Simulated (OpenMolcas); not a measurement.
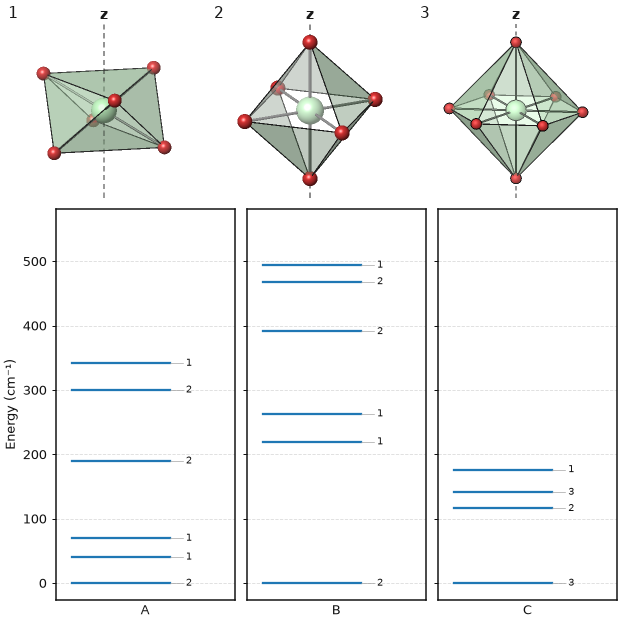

Nd²⁺ (4f⁴) among point charges in three arrangements (top) and its lowest levels in each (bottom, numbers are degeneracies). Level of the calculation: state-averaged CASSCF, active space 4 electrons in the shell 4f, basis ANO-RCC-VDZP, DKH2 scalar Hamiltonian, spin-orbit coupling by RASSI with atomic mean-field integrals (OpenMolcas).

(1) 6 point charges of −1.5 e at 2.8 Å, arranged as: trigonal antiprism (D3d), axial distortion 1.17
(2) 6 point charges of −1 e at 2.6 Å, arranged as: octahedron (Oh)
(3) 8 point charges of −1.5 e at 3.12 Å, arranged as: hexagonal bipyramid (D6h), axial distortion 1.05

Match the level schemes to the arrangements.

Answer. A is (3). The ground level is doubly degenerate, 98 % from states of spin multiplicity 5, effective J = 4.00, with |mJ| = 4 the largest share (100 %). Its principal g values are 0.00, 0.00 and 4.74, easy-axis. The next level lies at 40 cm⁻¹. B is (1). The ground level is E, doubly degenerate, 98 % from states of spin multiplicity 5, effective J = 4.01, with |mJ| = 4 the largest share (98 %). Its principal g values are 0.00, 0.00 and 4.52, easy-axis. The next level lies at 220 cm⁻¹ (A₁). C is (2). The ground level is T₂, 3-fold degenerate, 98 % from states of spin multiplicity 5, effective J = 4.00, with |mJ| = 3 the largest share (58 %). The next level lies at 116 cm⁻¹ (E).

Known limits: high states of lower spin left out of the spin-orbit mixing; point charges have no covalency; spin-free states above about 35,000 cm⁻¹ are left out of the spin-orbit step.

Run times: 3 timed runs behind this needed 67 to 73 s of wall time each, on one thread (processor not recorded). Launch command: `OMP_NUM_THREADS=1 MOLCAS_MEM=2252 MOLCAS_PROJECT=a pymolcas a.inp > a.log`.
